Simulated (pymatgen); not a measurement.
# Solving a cubic structure from its powder pattern

A compound of gallium and antimony in the ratio 1 : 1, with a density of 5.55 g/cm³, gives this powder pattern with Cu Kα radiation (1.5418 Å). What is its structure?

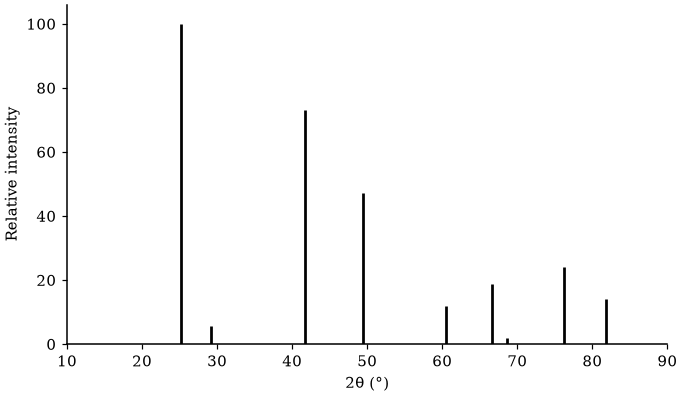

## Solution

1. With Cu Kα radiation (1.5418 Å) the first seven lines stand at 2θ = 25.21°, 29.19°, 41.76°, 49.41°, 60.53°, 66.63° and 68.60°. Their sin² θ stand to each other as 3, 4, 8, 11, 16, 19 and 20, sums of three squares. Only lines with all indices odd or all even occur, so the lattice is face-centred cubic, with a = 6.118 Å.
2. A formula unit weighs 191.5 g/mol. With the density of 5.55 g/cm³ the cell holds ρa³N_A/M = 4.00 of them, so four.
3. Four gallium atoms on a face-centred lattice leave two likely places for the four antimony atoms: halfway along the edges (rock salt) or at a quarter of the cell's diagonals (zinc blende). In rock salt the two kinds scatter in phase for (200) and in opposite phase for (111); in zinc blende it is (200) that they weaken. Counting electrons, (200) should have about 9.2 times the intensity of (111) in rock salt and 0.06 times in zinc blende. The pattern shows 0.06, so it is zinc blende.

GaSb has the zinc blende structure, space group F4̄3m, a = 6.118 Å. Each atom has four neighbours of the other kind at √3a/4 = 2.65 Å. (The pattern is a simulation.)

Measured cost: 2.1 s on 1 thread of Arm Neoverse N1, shared host (pymatgen, X-ray powder pattern, GaSb).
